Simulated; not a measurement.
# Phonons of NaCl

NaCl (space group Fm3̄m, No. 225), a = 5.602 Å. Frequencies computed with PBEsol from displaced atoms in supercells that cover a 6 × 6 × 6 mesh of wavevectors (a plane-wave cutoff of 420 eV and 6 × 6 × 6 k-points for the unit cell), at the computed lattice constants. The density of states is smoothed a little.

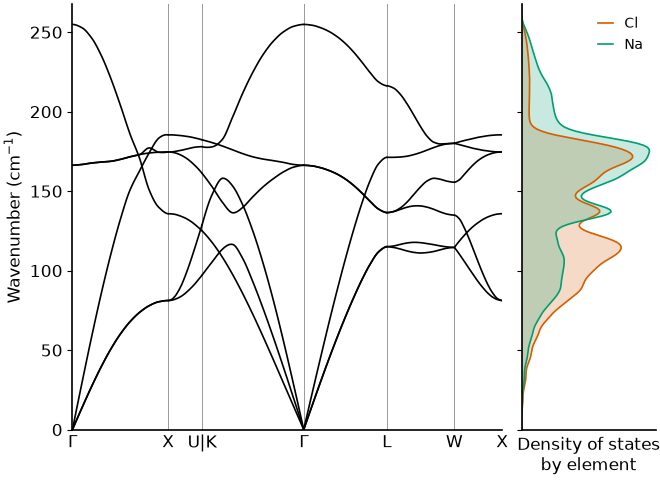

The primitive cell holds two atoms, which makes six branches: three acoustic ones and three optical ones. With these modes the heat capacity at 300 K is 96 % of the Dulong–Petit value. The zero-point energy comes to 26.5 meV per atom. The LO–TO splitting is included. It puts the highest mode at Γ, approached from X, at 255 cm⁻¹; without it all modes there would lie at 166 cm⁻¹ or below.

| point | frequencies (cm⁻¹) |
| --- | --- |
| Γ | 0.0 (3×), 166 (2×), 255 |
| X | 81.2 (2×), 136, 175 (2×), 185 |
| U, K | 97.2, 125, 129, 161, 178, 182 |
| L | 115 (2×), 136 (2×), 171, 216 |
| W | 115 (2×), 135, 156, 180 (2×) |

Run time: 14 min on 8 threads of Arm Neoverse V2, shared host (finite-displacement phonons and thermal conductivity, PBEsol, NaCl, 2 atoms in the unit cell, k-mesh 6×6×6, cutoff 420 eV, q-mesh 6×6×6, third-order supercell 3×3×3, dense mesh 19×19×19).
